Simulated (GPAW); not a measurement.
# Local fields in the response of LiH

LiH in the cubic space group Fm3̄m; a = 4.074 Å. GPAW computed the response with PBE, in the random-phase approximation with local fields, on a mesh of 15 × 15 × 15 k-points, with Lorentzian lines of 0.30 eV full width, widened afterwards by a Gaussian of 0.43 eV to dampen the ripples of the k-mesh.

An outer field makes the electrons answer unevenly within the cell, and that unevenness acts back on them. Leaving it out gives the dashed curve.

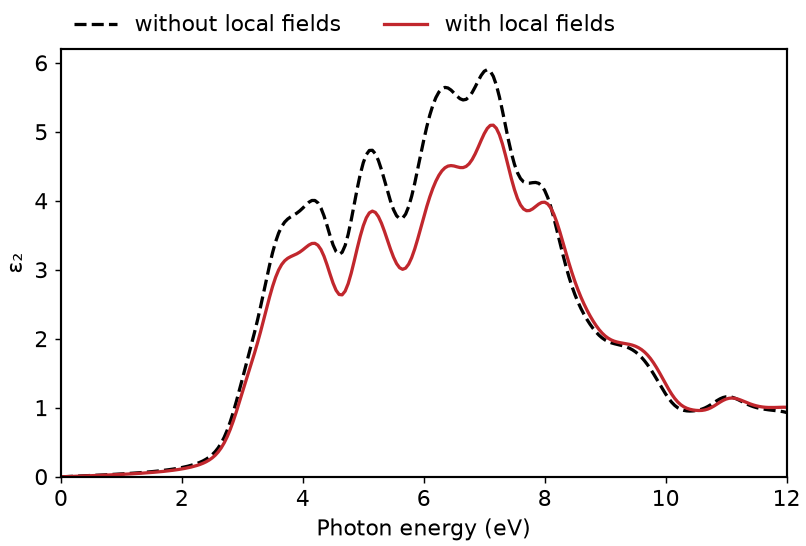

Local fields take the electrons' dielectric constant ε∞ from 4.27 to 3.88, a change of −9.1 %. Over the range shown they shrink the area under ε₂ by 12 %. The tallest peak of ε₂ stays near 7.2 eV while its height goes from 5.90 to 5.10.

Small bumps, above all near the onset, can be left over from the k-mesh. Excitons are missing, so measured absorption is stronger near its onset. Since PBE tends to underestimate gaps, a measured spectrum probably starts at higher energy, and what the run absorbs below the true gap is an error of the functional.

Measured cost of this study's runs, whether or not they are used above (GPAW, PBE, LiH, 2 atoms, cutoff 500 eV), all on 1 thread of Arm Neoverse V1, shared host:

| run | k-mesh | local-field cutoff | wall time |
| --- | --- | --- | --- |
| SCF | 9×9×9 | – | 3 s |
| states at fixed density | 15×15×15 | – | 17 s |
| dielectric function | 15×15×15 | 50 eV | 3.1 s |

Each time is that of one step. Some steps read the files of earlier runs, which need not all be listed here.
